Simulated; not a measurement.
## Cu: single-point calculation (part 1 of 2)

The run: single-point calculation of Cu (slab, 17 atoms in the cell). Method and program: DFT, PBEsol, plane waves, PAW, no spin polarisation.

The structure derives from a Materials Project entry. Figures and captions count atoms from 1; the log counts them from 0 in places.

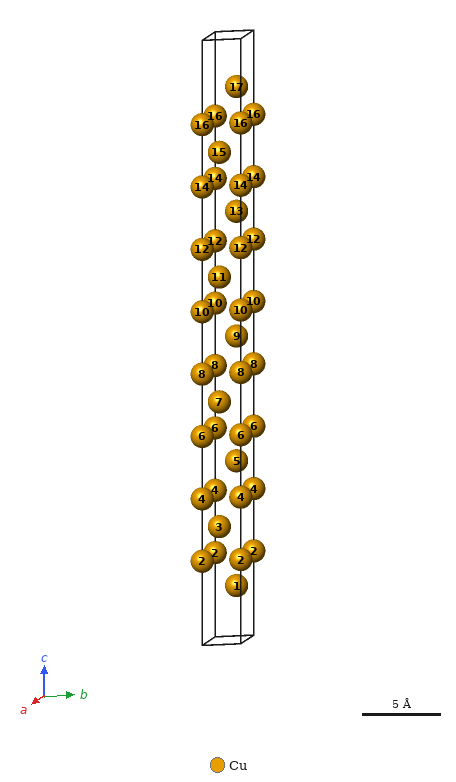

Fig. 1: The structure (spheres-only view of the cell of the calculation, with the vacuum cut short, seen slightly off an axis; atoms are numbered from 1 in the order of the input). An atom can appear more than once, as a periodic image.

### Input file
```yaml
crystal:
  lattice:
    - [2.5197984277, 0.0, 0.0]
    - [-1.2598992139, 2.1822094508, 0.0]
    - [0.0, 0.0, 47.9410191438]
  atoms:
    - { symbol: Cu, position: [0.3333333333, 0.6666666667, 0.1564422312] }
    - { symbol: Cu, position: [0.0, 0.0, 0.1993869523] }
    - { symbol: Cu, position: [0.6666666667, 0.3333333333, 0.2423316734] }
    - { symbol: Cu, position: [0.0, 0.0, 0.2852763945] }
    - { symbol: Cu, position: [0.3333333333, 0.6666666667, 0.3282211156] }
    - { symbol: Cu, position: [0.0, 0.0, 0.3711658367] }
    - { symbol: Cu, position: [0.6666666667, 0.3333333333, 0.4141105578] }
    - { symbol: Cu, position: [0.0, 0.0, 0.4570552789] }
    - { symbol: Cu, position: [0.3333333333, 0.6666666667, 0.5] }
    - { symbol: Cu, position: [0.0, 0.0, 0.5429447211] }
    - { symbol: Cu, position: [0.6666666667, 0.3333333333, 0.5858894422] }
    - { symbol: Cu, position: [0.0, 0.0, 0.6288341633] }
    - { symbol: Cu, position: [0.3333333333, 0.6666666667, 0.6717788844] }
    - { symbol: Cu, position: [0.0, 0.0, 0.7147236055] }
    - { symbol: Cu, position: [0.6666666667, 0.3333333333, 0.7576683266] }
    - { symbol: Cu, position: [0.0, 0.0, 0.8006130477] }
    - { symbol: Cu, position: [0.3333333333, 0.6666666667, 0.8435577688] }
basis:
  ecutwfc: 420
kpoints:
  mp_grid: { grid: [15, 15, 1] }
hamiltonian:
  xc: pbesol
scf:
  occupations: { method: gaussian, width: 0.1 }
  convergence: { dr2_threshold: 1.0e-09 }
output:
  forces: true
  eigenvalues: true
  stress: true
efield:
  axis: 3
  dipole_correction: true
  ramp_width: 0.04
```

Command:
```bash
dft run input.yaml --threads 2 --pin off --max-ram 5120MiB --backend cpu --events-out ev --progress --plain --runs-dir out
```

### Output
```
Engine: dft, x86_64-unknown-linux-gnu
Pseudopotentials: kind: paw
Pseudopotential: Cu, paw, valence charge 19, recommended cutoff 420 eV (normal), Cu.paw
Functional definition: PBEsol
  exchange = pbesol_x
  correlation = pbesol_c
Crystal: 17 atoms, lattice volume = 263.615 Å³
Basis set: ecut = 420 eV, 5195 PW (Γ), exchange–correlation on 36×36×648 points (8 copies of the dense FFT grid, shifted against one another)
Bands: 194, of which v1, the nominal top of the filled ones, is band 162 counted from 1 (161 counted from 0)
Symmetry: 6 space group operations
k-points: 27 of 225 (time reversal used)
Non-local potential: Cu, projectors of the file, l = 0: 3, l = 1: 2, l = 2: 3, l = 3: 1
PAW form: soft (Blöchl's): semilocal exchange-correlation on the pseudo side does not see the compensation charge
PAW frozen core: Cu, regenerated for the run's functional, and the local potential with it (the file was generated under x = pbe(κ = 0.804, μ = 0.2195149727645171), c = pbe(β = 0.06672455060314922))
PAW one-centre angular grid: Cu, 590 points (default); XC on 64 Gauss nodes
Initial density: superposition of atomic densities (neutral atoms: chi_scale 0, normalization atom), corrected by the library's trained network
Initial wavefunctions: pseudopotential atomic-orbital guess
Functional: x = pbesol(κ = 0.804, μ = 0.12345679012345678), c = pbesol(β = 0.046)
SCF iter   1: F=—  HF=-112008.103864 eV  |F-HF|=—  |Δ(HF+E_count)|=         —  Δρ=1.90e-2  dr2=1.04e0  ethr=1.77e-3  p=0.000 e·Å  D=1.30e-12 V/Å  ΔV_dip=-0.00 eV  dr2_dipole=1.46e-6  V_vac-E_F(+/−)=4.73/4.73 eV  ⟨swp⟩=6.0  Hψ=19366  notcnv=0  defer=355
efield: sawtooth ramp at fractional position 0.9800 (placed from the atoms, in the widest stretch of the axis that holds none; the zero of the levels goes with the place), width 0.0400; the density the first Hamiltonian is built on has a dipole p = 0.000 e·Å; the dipole correction subtracts the counter field D = 1.30e-12 V/Å, which shifts the + side's vacuum level by -0.00 eV against the − side's; the planar-averaged density in the ramp window peaks in size at 7.4e-5 e/Å³
preconditioner: auto → LDOS  [metal: Δε(μ)=0.042 eV  Ē_g=9.991 eV  σ=0.100 eV  W_gap=0.23  n_scr=42 (ndim 8)  ℏωp=31.3 eV  f_vac=0.261  D(μ)=3.56/eV (n_scr^D=22)  β→1.0]
SCF iter   2: F=—  HF=-112009.295703 eV  |F-HF|=—  |Δ(HF+E_count)|=    1.19e0  Δρ=5.84e-2  dr2=5.06e0  ethr=3.21e-4  p=-0.000 e·Å  D=-1.10e-6 V/Å  ΔV_dip=0.00 eV  dr2_dipole=1.69e-6  V_vac-E_F(+/−)=5.34/5.34 eV  ⟨swp⟩=2.9  Hψ=11232  notcnv=0  defer=629  recentre
SCF iter   3: F=—  HF=-112007.993141 eV  |F-HF|=—  |Δ(HF+E_count)|=    1.30e0  Δρ=4.48e-3  dr2=7.44e-2  ethr=3.21e-4  p=-0.000 e·Å  D=-2.27e-7 V/Å  ΔV_dip=0.00 eV  dr2_dipole=2.88e-7  V_vac-E_F(+/−)=4.90/4.90 eV  ⟨swp⟩=2.7  Hψ=10064  notcnv=0  defer=631
SCF iter   4: F=—  HF=-112007.983884 eV  |F-HF|=—  |Δ(HF+E_count)|=   9.26e-3  Δρ=1.21e-3  dr2=3.72e-3  ethr=2.30e-5  p=0.000 e·Å  D=1.22e-6 V/Å  ΔV_dip=-0.00 eV  dr2_dipole=5.41e-9  V_vac-E_F(+/−)=4.98/4.98 eV  ⟨swp⟩=2.1  Hψ=7845  notcnv=0  defer=628
SCF iter   5: F=—  HF=-112007.983475 eV  |F-HF|=—  |Δ(HF+E_count)|=   4.10e-4  Δρ=2.66e-4  dr2=1.85e-4  ethr=1.15e-6  p=0.000 e·Å  D=8.61e-7 V/Å  ΔV_dip=-0.00 eV  dr2_dipole=1.78e-8  V_vac-E_F(+/−)=4.98/4.98 eV  ⟨swp⟩=2.3  Hψ=7073  notcnv=0  defer=628
SCF iter   6: F=—  HF=-112007.983478 eV  |F-HF|=—  |Δ(HF+E_count)|=   3.64e-6  Δρ=1.03e-4  dr2=2.87e-5  ethr=5.73e-8  p=0.000 e·Å  D=1.45e-7 V/Å  ΔV_dip=-0.00 eV  dr2_dipole=1.14e-8  V_vac-E_F(+/−)=5.00/5.00 eV  ⟨swp⟩=2.3  Hψ=7391  notcnv=0  defer=628
SCF iter   7: F=—  HF=-112007.983513 eV  |F-HF|=—  |Δ(HF+E_count)|=   3.52e-5  Δρ=5.48e-5  dr2=6.39e-6  ethr=8.87e-9  p=-0.000 e·Å  D=-2.05e-8 V/Å  ΔV_dip=0.00 eV  dr2_dipole=1.78e-9  V_vac-E_F(+/−)=5.00/5.00 eV  ⟨swp⟩=2.0  Hψ=7082  notcnv=0  defer=628
SCF iter   8: F=—  HF=-112007.983608 eV  |F-HF|=—  |Δ(HF+E_count)|=   9.41e-5  Δρ=1.28e-5  dr2=8.46e-7  ethr=1.98e-9  p=0.000 e·Å  D=2.59e-8 V/Å  ΔV_dip=-0.00 eV  dr2_dipole=9.37e-10  V_vac-E_F(+/−)=5.00/5.00 eV  ⟨swp⟩=2.1  Hψ=7108  notcnv=0  defer=628
SCF iter   9: F=—  HF=-112007.983608 eV  |F-HF|=—  |Δ(HF+E_count)|=   4.26e-7  Δρ=1.10e-5  dr2=2.38e-7  ethr=2.62e-10  p=0.000 e·Å  D=1.81e-8 V/Å  ΔV_dip=-0.00 eV  dr2_dipole=1.59e-12  V_vac-E_F(+/−)=5.00/5.00 eV  ⟨swp⟩=2.2  Hψ=7108  notcnv=0  defer=628
SCF iter  10: F=—  HF=-112007.983608 eV  |F-HF|=—  |Δ(HF+E_count)|=   1.06e-7  Δρ=5.70e-6  dr2=8.38e-8  ethr=7.38e-11  p=0.000 e·Å  D=1.58e-8 V/Å  ΔV_dip=-0.00 eV  dr2_dipole=5.08e-12  V_vac-E_F(+/−)=5.00/5.00 eV  ⟨swp⟩=2.0  Hψ=7314  notcnv=0  defer=628
SCF iter  11: F=—  HF=-112007.983608 eV  |F-HF|=—  |Δ(HF+E_count)|=   1.75e-8  Δρ=1.51e-6  dr2=9.23e-9  ethr=2.59e-11  p=0.000 e·Å  D=1.22e-8 V/Å  ΔV_dip=-0.00 eV  dr2_dipole=1.11e-12  V_vac-E_F(+/−)=5.00/5.00 eV  ⟨swp⟩=2.3  Hψ=7128  notcnv=0  defer=628
SCF iter  12: F=—  HF=-112007.983608 eV  |F-HF|=—  |Δ(HF+E_count)|=   1.70e-8  Δρ=1.02e-6  dr2=3.00e-9  ethr=2.86e-12  p=0.000 e·Å  D=4.63e-9 V/Å  ΔV_dip=-0.00 eV  dr2_dipole=1.07e-14  V_vac-E_F(+/−)=5.00/5.00 eV  ⟨swp⟩=2.2  Hψ=7012  notcnv=0  defer=628
SCF iter  13: F=-112007.983608 eV  HF=-112007.983608 eV  |F-HF|=4.26e-9  |Δ(HF+E_count)|=   3.38e-9  Δρ=3.04e-7  dr2=4.11e-10  ethr=1.00e-12  p=0.000 e·Å  D=1.37e-9 V/Å  ΔV_dip=-0.00 eV  dr2_dipole=2.73e-14  V_vac-E_F(+/−)=5.00/5.00 eV  ⟨swp⟩=13.3  Hψ=28534  notcnv=0
SCF 1 converged in 13 iterations: F = -112007.983608 eV  dr2 = 4.11e-10
  greatest PAW one-centre occupation: 1.000 electrons in one spin orbital (limit 2), on the Cu atom at site 0 (counted from 0), in its partial waves of l = 0
```

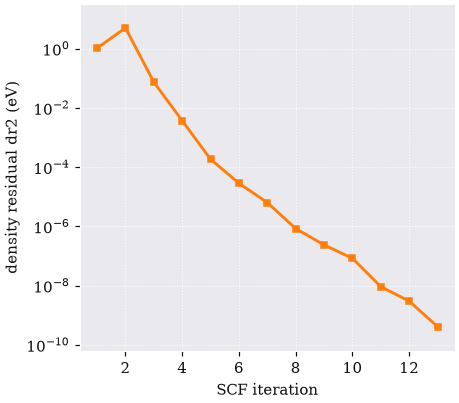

Fig. 2: Convergence of the self-consistent field: density residual dr2 against the SCF iteration. The residual comes down, with one marked jump up, by a factor of about 5, at step 2.

```
SCF converged after 13 iterations
Free energy (F): -112007.983608 eV
Harris-Foulkes:  -112007.983608 eV  (|F-HF|=4.26e-9)
Internal energy: -112007.965365 eV  (E = F + TS)
E sigma→0 (E₀):  -112007.974486 eV
Entropy (-TS):   -0.018244 eV (-1.073 meV/atom)
Fermi energy:    11.477820 eV
Dipole field:    D = -0.000000 V/Å  (p = -0.000000 e·Å, saw-weighted, corrected)
Work function:   Φ+ = 5.0023 eV   Φ− = 5.0021 eV
Levels:          The Fermi level and band energies are counted from a zero that moves with the ramp; work functions are not
--- Per-component energies (eV) ---
  E_band       = -7823.957946
  E_kinetic    = 5108.820561
  E_local      = -1074410.488486  (includes V_loc(G=0)·N_el)
  E_nonlocal   = 6652.228569
  E_hartree    = 532211.349693
  E_xc         = -1516.886580
  E_vxc        = -1966.179887  (∫ρ·V_xc dr)
  E_paw        = -27642.761401  (= ΣΔE_a)
  E_vpaw       = -7631.061151  (= ΣTr[D̂ρ^β])
  E_aug_tail   = 0.004127  (compensation charges beyond the density's cutoff)
  E_efield     = 0.000000  (sawtooth field / dipole correction)
  E_vefield    = 0.000000  (∫n·V_field dr)
  E_ewald      = 447586.262715
  E_core_change = 3.505437  (= ΣΔE_core)
  E_smearing   = -0.018244  (= −TS)
  E_closure    = -0.000000  (closes the sum)
  Σ components = -112007.983608   (vs F -112007.983608, Δ=0.00e0)
--- Forces (eV/Å), atoms counted from 1 ---
  atom   1  Cu    -0.00000000     0.00000000     0.09735931
  atom   2  Cu    -0.00000000    -0.00000000    -0.10078138
  atom   3  Cu     0.00000000     0.00000000    -0.02526182
  atom   4  Cu    -0.00000000    -0.00000000     0.00177787
  atom   5  Cu    -0.00000000     0.00000000    -0.01359619
  atom   6  Cu     0.00000000     0.00000000     0.01554906
  atom   7  Cu     0.00000000    -0.00000000    -0.01779166
  atom   8  Cu    -0.00000000    -0.00000000     0.01079787
  atom   9  Cu    -0.00000000     0.00000000     0.00000004
  atom  10  Cu    -0.00000000    -0.00000000    -0.01079786
  atom  11  Cu     0.00000000     0.00000000     0.01779171
  atom  12  Cu     0.00000000     0.00000000    -0.01554907
  atom  13  Cu    -0.00000000     0.00000000     0.01359617
  atom  14  Cu    -0.00000000    -0.00000000    -0.00177790
  atom  15  Cu     0.00000000    -0.00000000     0.02526176
  atom  16  Cu    -0.00000000    -0.00000000     0.10078138
  atom  17  Cu    -0.00000000    -0.00000000    -0.09735932
  max |Σ_I F_I| component: 2.18e-8 eV/Å
--- Stress (GPa, compression-positive) ---
       -1.385793      -0.000000      -0.000000
       -0.000000      -1.385793       0.000000
       -0.000000       0.000000       0.255162
  P = ⅓ Tr σ = -0.8388 GPa (-8.388 kbar)
--- Band table (eV; the first three rows and the last of 27) ---
  k-point 0: bands = ["-100.9303", "-100.9300", "-100.9269", "-100.9266", "-100.9223", "-100.9182", "-100.9176", "-100.9166", "-100.9155", "-100.9144", "-100.9109", "-100.9080", "-100.9080", "-100.8567", "-100.8566", "-100.5400", "-100.5400", "-58.4994", "-58.4953", "-58.4855", "-58.4766", "-58.4642", "-58.4534", "-58.4397", "-58.4264", "-58.4119", "-58.4049", "-58.4049", "-58.4046", "-58.4046", "-58.4010", "-58.4009", "-58.4009", "-58.4007", "-58.4007", "-58.3969", "-58.3969", "-58.3920", "-58.3920", "-58.3919",
      "-58.3919", "-58.3895", "-58.3888", "-58.3888", "-58.3879", "-58.3879", "-58.3859", "-58.3859", "-58.3827", "-58.3827", "-58.3826", "-58.3797", "-58.3797", "-58.3797", "-58.3797", "-58.3747", "-58.3616", "-58.3616", "-58.3281", "-58.3281", "-58.3281", "-58.3281", "-58.0425", "-58.0425", "-58.0425", "-58.0425", "-58.0075", "-58.0075", "1.6899", "1.7879", "1.9488", "2.1643", "2.4386", "2.7644", "3.1377", "3.5496", "3.9861", "4.4435", "4.8846", "5.2855",
      "5.6108", "5.8416", "5.9885", "6.0666", "6.0841", "8.0283", "8.0409", "8.0799", "8.0945", "8.1586", "8.1627", "8.2261", "8.2419", "8.2644", "8.2644", "8.2807", "8.2807", "8.2819", "8.2880", "8.2880", "8.2933", "8.3044", "8.3044", "8.3074", "8.3074", "8.3228", "8.3228", "8.3572", "8.3572", "8.3657", "8.3657", "8.3885", "8.4110", "8.4110", "8.4202", "8.4202", "8.4390", "8.4390", "8.4456", "8.4456",
      "8.4722", "8.4722", "8.4982", "8.4982", "8.5062", "8.5062", "8.5063", "8.7277", "8.7418", "8.7418", "8.7418", "8.7418", "9.0410", "9.0410", "9.0723", "9.0723", "9.0899", "9.1162", "9.1162", "9.1607", "9.1607", "9.2050", "9.2050", "9.2423", "9.2423", "9.2712", "9.2712", "9.4403", "9.4403", "9.4459", "9.4459", "9.5010", "9.5010", "9.5406", "9.5584", "9.5584", "9.6187", "9.6187", "9.6766", "9.6766",
      "9.7219", "9.7219", "9.7554", "9.7554", "9.8698", "9.8698", "9.8698", "9.8698", "9.9872", "10.8254", "10.8374", "15.5471", "15.9138", "16.0564", "16.5539", "16.8924", "17.6954", "17.9312", "19.0931", "19.2273", "20.7059", "20.7253", "22.3518", "22.5232", "24.1877", "24.4029", "26.2484", "26.3117", "28.2833", "28.4663", "30.4179", "30.6440", "32.6160", "32.7491"]
```

The run behind this (17 atoms in its input) took 3.3 min on 2 threads of Intel Xeon at 2.5 GHz (Skylake/Cascade Lake), with a peak memory of 1.5 GiB. The host was shared, so the time is rough. The program was a development build.
